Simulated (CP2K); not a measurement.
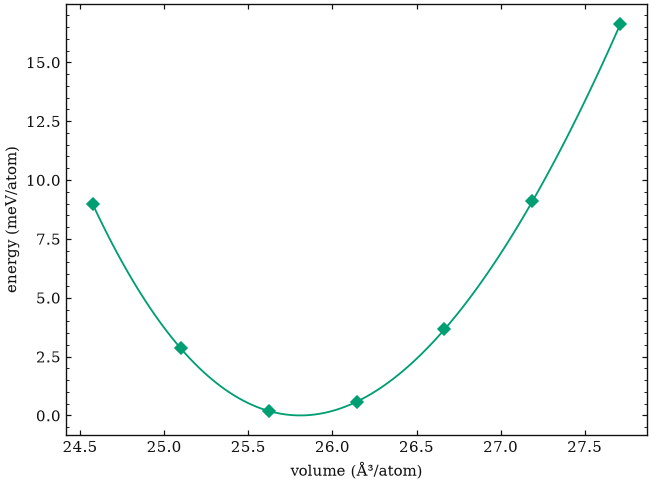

The plot gives the computed energy against volume for In, space group I4/mmm (No. 139).

The given structure:
```xyz
1
Lattice="3.3769 0.0000 0.0000 0.2472 3.3678 0.0000 -1.8121 -1.6839 2.2988" Properties=species:S:1:pos:R:3 pbc="T T T"
In    0.0000    0.0000    0.0000
```

Method: DFT in Gaussian orbitals with a plane-wave density, no spin polarisation; energies at scaled volumes of the given cell, shape and fractions fixed, counted from the fit's minimum, third-order Birch-Murnaghan fit (CP2K 2026.2). Level: PBEsol.

k mesh 11×11×11; occupations Fermi–Dirac; smearing width 0.05 eV; potentials GTH PBE with UZH TZVP basis; density cutoff 6123 eV; program settings ngrids 4, basis sets In TZVP-MOLOPT-PBE-GTH-q13, cutoff ry 450 Ry, rel cutoff ry 60 Ry.

From this curve and the settings, what does the calculation give for the pressure at the same points?

The pressure falls from 2.46 GPa at volume 24.57 Å³/atom to −2.60 GPa at 27.71 Å³/atom, and changes sign near 25.82 Å³/atom.

| volume (Å³/atom) | pressure (GPa) |
| --- | --- |
| 24.57 | 2.46 |
| 25.10 | 1.32 |
| 25.62 | 0.33 |
| 26.14 | −0.55 |
| 26.67 | −1.32 |
| 27.19 | −2.00 |
| 27.71 | −2.60 |

Note: shape and atomic fractions are frozen while scaling, which makes layered, chain and framework solids too stiff.

Run time: the PBEsol equation of state behind this took 9.9 min of wall time on one thread of Arm Neoverse V2. The host was shared, so the time is rough.
